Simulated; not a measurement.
# C2H8FHfN: single points with varied inputs

Aim: run C2H8FHfN under a spread of inputs, and see what each costs and gives.

Computed with an electronic-structure code, Gaussian basis. Level: the settings change from run to run.

## 1. The geometry

The structure was relaxed beforehand with PBE0-D4 in a triple-zeta def2 set. Hf takes a core potential in def2 sets; no spin-orbit term is included.

SMILES `[CH3][Hf]([CH3])([NH2])[F]`, 13 atoms, charge 0, spin multiplicity 1.

Atoms are counted from 1 here; the program's logs count them from 0.

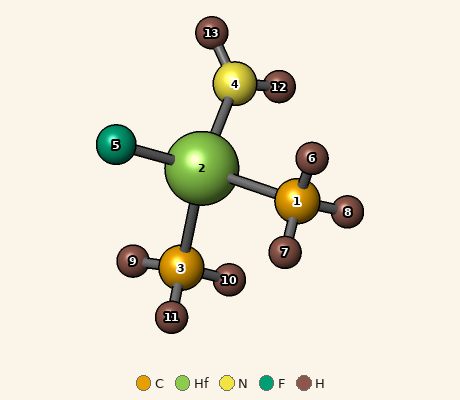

The structure; carbon amber, hafnium green, nitrogen yellow, fluorine teal, hydrogen brown; atoms are numbered from 1 in the order of the file.

## 2. wPBEh/def2-TZVP

This run has multiplicity 3, a point charge of 1.00 e beside it.

in.yaml

```yaml
crystal:
  periodic: [false, false, false]
  atoms:
    - {symbol: C, position_ang: [-1.723767, 0.145727, -0.903268]}
    - {symbol: Hf, position_ang: [0.293844, 0.620398, -0.099785]}
    - {symbol: C, position_ang: [1.440405, -1.266375, -0.359336]}
    - {symbol: N, position_ang: [0.114941, 0.983762, 1.884023]}
    - {symbol: F, position_ang: [1.103119, 2.060526, -1.062266]}
    - {symbol: H, position_ang: [-2.396098, 1.011282, -0.900698]}
    - {symbol: H, position_ang: [-1.658782, -0.212592, -1.938556]}
    - {symbol: H, position_ang: [-2.213161, -0.643331, -0.319287]}
    - {symbol: H, position_ang: [2.489373, -1.170918, -0.056500]}
    - {symbol: H, position_ang: [1.008208, -2.083525, 0.231120]}
    - {symbol: H, position_ang: [1.432919, -1.588066, -1.408668]}
    - {symbol: H, position_ang: [-0.290186, 0.331877, 2.543415]}
    - {symbol: H, position_ang: [0.399166, 1.811236, 2.389808]}
basis:
  gaussian: {orbitals: def2-TZVP, point_charges: [{charge: 1.00, position_ang: [5.582, 0.853, -0.085]}]}
magnetization: {spin_polarized: true, initial_magnetization: 2}
hamiltonian: {xc: {name: wPBEh}}
output: {forces: true}
```

Launch:

```bash
$ dft run in.yaml --threads 2 --pin off --events-out ev --progress --plain --max-ram 32768MiB --backend cpu
```

What it wrote, shortened:

```text
Functional definition: wPBEh
  name "wPBEh"
  cite "Heyd, Scuseria & Ernzerhof, J. Chem. Phys. 118, 8207 (2003) doi:10.1063/1.1564060"
  cite "Krukau, Vydrov, Izmaylov & Scuseria, J. Chem. Phys. 125, 224106 (2006) doi:10.1063/1.2404663"
  cite "Heyd & Scuseria, J. Chem. Phys. 120, 7274 (2004) doi:10.1063/1.1668634"
  cite "Ernzerhof & Perdew, J. Chem. Phys. 109, 3313 (1998) doi:10.1063/1.476928"
  cite "Perdew, Burke & Ernzerhof, Phys. Rev. Lett. 77, 3865 (1996) doi:10.1103/PhysRevLett.77.3865"
  parent pbe
[...]
1416 factors; their error is unknown
117 factors; integrals over basis functions are off by at most 3.0e-7 eV
[...]
mean field -7713.17272850 eV, -283.4538695961 hartree, gradient 1.2e-5 eV, S^2 2.005674; 9 other end points of the search recorded, 0 dependent functions left out
[...]
reference -7713.17278054 eV, -283.4538715085 hartree; 25, 23 occupied and 187, 189 virtual orbitals, 1416 factors
Total energy: -7713.17278054 eV, -283.4538715085 hartree
Atom 0 at    -1.723767     0.145727    -0.903268 Å, force    -3.119196    -0.795753    -1.615665 eV/Å
Atom 1 at     0.293844     0.620398    -0.099785 Å, force     0.223874     0.913975     1.295030 eV/Å
Atom 2 at     1.440405    -1.266375    -0.359336 Å, force     0.864395    -1.289208    -0.506536 eV/Å
Atom 3 at     0.114941     0.983762     1.884023 Å, force     0.081280    -0.126652     0.281207 eV/Å
Atom 4 at     1.103119     2.060526    -1.062266 Å, force     0.599317     0.485892    -0.669460 eV/Å
Atom 5 at    -2.396098     1.011282    -0.900698 Å, force     0.353948     0.434317     0.271104 eV/Å
Atom 6 at    -1.658782    -0.212592    -1.938556 Å, force     0.510721     0.055193     0.059057 eV/Å
Atom 7 at    -2.213161    -0.643331    -0.319287 Å, force     0.610691    -0.012793     0.392520 eV/Å
Atom 8 at     2.489373    -1.170918    -0.056500 Å, force     0.251110     0.000688     0.155567 eV/Å
Atom 9 at     1.008208    -2.083525     0.231120 Å, force    -0.113720     0.187705     0.070206 eV/Å
Atom 10 at     1.432919    -1.588066    -1.408668 Å, force    -0.057233     0.086311     0.009433 eV/Å
Atom 11 at    -0.290186     0.331877     2.543415 Å, force    -0.004429     0.007585     0.247958 eV/Å
Atom 12 at     0.399166     1.811236     2.389808 Å, force    -0.074950     0.049651     0.040315 eV/Å
Dipole moment:    -0.934288    -0.310664     0.194667 e Å
```

Run time: 39 s. Hardware: 2 threads, shared host.

Largest force 3.602 eV/Å, dipole 4.82 D, ⟨S²⟩ 2.006.

## 3. revPBE0/def2-TZVPD

Set apart from the defaults: charge -1, multiplicity 2, restricted open-shell orbitals.

Edit in.yaml of step 2 so:

```diff
@@ -17,5 +17,6 @@
 basis:
-  gaussian: {orbitals: def2-TZVP, point_charges: [{charge: 1.00, position_ang: [5.582, 0.853, -0.085]}]}
-magnetization: {spin_polarized: true, initial_magnetization: 2}
-hamiltonian: {xc: {name: wPBEh}}
+  gaussian: {orbitals: def2-TZVPD}
+total_charge: -1
+magnetization: {spin_polarized: false, initial_magnetization: 1}
+hamiltonian: {xc: {name: revPBE0}}
 output: {forces: true}
```

The command is unchanged.

What it wrote, shortened:

```text
Functional definition: revPBE0
  name "revPBE0"
  cite "Zhang & Yang, Phys. Rev. Lett. 80, 890 (1998) doi:10.1103/PhysRevLett.80.890"
  cite "Adamo & Barone, J. Chem. Phys. 110, 6158 (1999) doi:10.1063/1.478522"
  cite "Perdew, Burke & Ernzerhof, Phys. Rev. Lett. 77, 3865 (1996) doi:10.1103/PhysRevLett.77.3865"
[...]
1571 factors; their error is unknown
[...]
mean field -7721.13229096 eV, -283.7463781214 hartree, gradient 2.0e-5 eV, S^2 0.750000; 12 other end points of the search recorded, 0 dependent functions left out
[...]
reference -7721.13236002 eV, -283.7463806593 hartree; 25, 24 occupied and 241, 242 virtual orbitals, 1571 factors
Total energy: -7721.13236002 eV, -283.7463806593 hartree
Atom 0 at    -1.723767     0.145727    -0.903268 Å, force    -0.205768    -0.062875    -0.250203 eV/Å
[...]
Atom 3 at     0.114941     0.983762     1.884023 Å, force     0.061134    -0.066073    -0.521458 eV/Å
Atom 4 at     1.103119     2.060526    -1.062266 Å, force     0.196917     0.270298    -0.443348 eV/Å
Atom 5 at    -2.396098     1.011282    -0.900698 Å, force    -0.029624     0.081917     0.049443 eV/Å
Atom 6 at    -1.658782    -0.212592    -1.938556 Å, force    -0.022492    -0.061890    -0.177421 eV/Å
Atom 7 at    -2.213161    -0.643331    -0.319287 Å, force     0.010465    -0.048172     0.088945 eV/Å
Atom 8 at     2.489373    -1.170918    -0.056500 Å, force     0.064261     0.040078     0.066595 eV/Å
Atom 9 at     1.008208    -2.083525     0.231120 Å, force    -0.066311    -0.013622     0.076321 eV/Å
Atom 10 at     1.432919    -1.588066    -1.408668 Å, force     0.018998    -0.078740    -0.168246 eV/Å
Atom 11 at    -0.290186     0.331877     2.543415 Å, force    -0.154728    -0.275626     0.180225 eV/Å
Atom 12 at     0.399166     1.811236     2.389808 Å, force     0.101401     0.248548     0.055299 eV/Å
Dipole moment:     0.077960    -0.274078    -1.159429 e Å
```

It took 1.8 min on 2 threads, shared host; peak memory 1.3 GiB.

Largest force 1.257 eV/Å.

## 4. wB97X-V/def2-mTZVP

Options: unrestricted orbitals, density fitting with def2-universal-jkfit, the search for lower states set to off.

Edit in.yaml of step 3 so:

```diff
@@ -17,6 +17,6 @@
 basis:
-  gaussian: {orbitals: def2-TZVPD}
-total_charge: -1
-magnetization: {spin_polarized: false, initial_magnetization: 1}
-hamiltonian: {xc: {name: revPBE0}}
+  gaussian: {orbitals: def2-mTZVP, fitting: {mean_field: def2-universal-jkfit}}
+magnetization: {spin_polarized: true, initial_magnetization: 0}
+hamiltonian: {xc: {name: wB97X-V}}
+scf: {lower_state_search: off}
 output: {forces: true}
```

Launched as before.

What it wrote, shortened:

```text
Functional definition: wB97X-V
  name "wB97X-V"
  cite "Mardirossian & Head-Gordon, Phys. Chem. Chem. Phys. 16, 9904 (2014) doi:10.1039/C3CP54374A"
  cite "Becke, J. Chem. Phys. 107, 8554 (1997) doi:10.1063/1.475007"
  cite "Vydrov & Van Voorhis, J. Chem. Phys. 133, 244103 (2010) doi:10.1063/1.3521275"
[...]
      + integral(e_c_pw_opposite_spin*poly(b97_u_opposite, cos0, cos1)) + vv10(b, c)
[...]
675 factors; integrals over basis functions are off by at most 1.6e0 eV
675 factors; integrals over basis functions are off by at most 3.4e-7 eV
[...]
mean field -7720.76299923 eV, -283.7328069007 hartree, gradient 5.8e-6 eV, S^2 0.000000; 0 other end points of the search recorded, 0 dependent functions left out
[...]
reference -7720.76299689 eV, -283.7328068145 hartree; 24, 24 occupied and 112, 112 virtual orbitals, 675 factors
Total energy: -7720.76299689 eV, -283.7328068145 hartree
[...]
Atom 5 at    -2.396098     1.011282    -0.900698 Å, force    -0.066589    -0.004816    -0.023017 eV/Å
Atom 6 at    -1.658782    -0.212592    -1.938556 Å, force    -0.064874    -0.024513    -0.037433 eV/Å
Atom 7 at    -2.213161    -0.643331    -0.319287 Å, force    -0.063826    -0.027760    -0.013002 eV/Å
Atom 8 at     2.489373    -1.170918    -0.056500 Å, force     0.045063    -0.054154    -0.002903 eV/Å
Atom 9 at     1.008208    -2.083525     0.231120 Å, force     0.023779    -0.066381     0.002477 eV/Å
Atom 10 at     1.432919    -1.588066    -1.408668 Å, force     0.033089    -0.067047    -0.018195 eV/Å
Atom 11 at    -0.290186     0.331877     2.543415 Å, force    -0.070396    -0.105758     0.131965 eV/Å
Atom 12 at     0.399166     1.811236     2.389808 Å, force     0.046478     0.146824     0.110531 eV/Å
Dipole moment:    -0.103773    -0.071788     0.415993 e Å
Checks for a lower state left out: stability, starts, cluster_reference, orbital_swaps, neighbouring_geometries, increment
```

It took 13 s on 2 threads, shared host.

Largest force 0.284 eV/Å, dipole 2.09 D, ⟨S²⟩ 0.000.

## 5. BLYP/def2-TZVPD

Set apart from the defaults: high accuracy.

Edit in.yaml of step 4 so:

```diff
@@ -17,6 +17,5 @@
 basis:
-  gaussian: {orbitals: def2-mTZVP, fitting: {mean_field: def2-universal-jkfit}}
-magnetization: {spin_polarized: true, initial_magnetization: 0}
-hamiltonian: {xc: {name: wB97X-V}}
-scf: {lower_state_search: off}
+  gaussian: {orbitals: def2-TZVPD}
+hamiltonian: {xc: {name: BLYP}}
+accuracy: high
 output: {forces: true}
```

Launched as before.

What it wrote, shortened:

```text
Functional definition: BLYP
  name "BLYP"
  cite "Becke, Phys. Rev. A 38, 3098 (1988) doi:10.1103/PhysRevA.38.3098"
  cite "Lee, Yang & Parr, Phys. Rev. B 37, 785 (1988) doi:10.1103/PhysRevB.37.785"
[...]
4552 factors; integrals over basis functions are off by at most 1.1e-6 eV
[...]
mean field -7722.05047059 eV, -283.7801206005 hartree, gradient 2.7e-8 eV, S^2 0.000000; 0 other end points of the search recorded, 0 dependent functions left out
[...]
reference -7722.05054667 eV, -283.7801233963 hartree; 24, 24 occupied and 242, 242 virtual orbitals, 4552 factors
Total energy: -7722.05054667 eV, -283.7801233963 hartree
Atom 0 at    -1.723767     0.145727    -0.903268 Å, force    -0.141865    -0.029516    -0.050946 eV/Å
Atom 1 at     0.293844     0.620398    -0.099785 Å, force    -0.088897    -0.228527    -0.069713 eV/Å
[...]
Atom 3 at     0.114941     0.983762     1.884023 Å, force    -0.005239     0.026415     0.101799 eV/Å
Atom 4 at     1.103119     2.060526    -1.062266 Å, force     0.302841     0.535932    -0.371842 eV/Å
Atom 5 at    -2.396098     1.011282    -0.900698 Å, force    -0.124207     0.144600    -0.004287 eV/Å
Atom 6 at    -1.658782    -0.212592    -1.938556 Å, force     0.006274    -0.060035    -0.181801 eV/Å
Atom 7 at    -2.213161    -0.643331    -0.319287 Å, force    -0.097002    -0.137439     0.095944 eV/Å
Atom 8 at     2.489373    -1.170918    -0.056500 Å, force     0.184409     0.006938     0.050246 eV/Å
Atom 9 at     1.008208    -2.083525     0.231120 Å, force    -0.065997    -0.151197     0.101213 eV/Å
Atom 10 at     1.432919    -1.588066    -1.408668 Å, force     0.003559    -0.057055    -0.180164 eV/Å
Atom 11 at    -0.290186     0.331877     2.543415 Å, force    -0.160764    -0.245115     0.294797 eV/Å
Atom 12 at     0.399166     1.811236     2.389808 Å, force     0.106191     0.325688     0.230276 eV/Å
Dipole moment:    -0.097813    -0.076481     0.369361 e Å
```

Wall time 58 s (2 threads, shared host); peak memory 2 GiB.

Largest force 0.719 eV/Å, dipole 1.87 D.

[end of part 1 of 2]
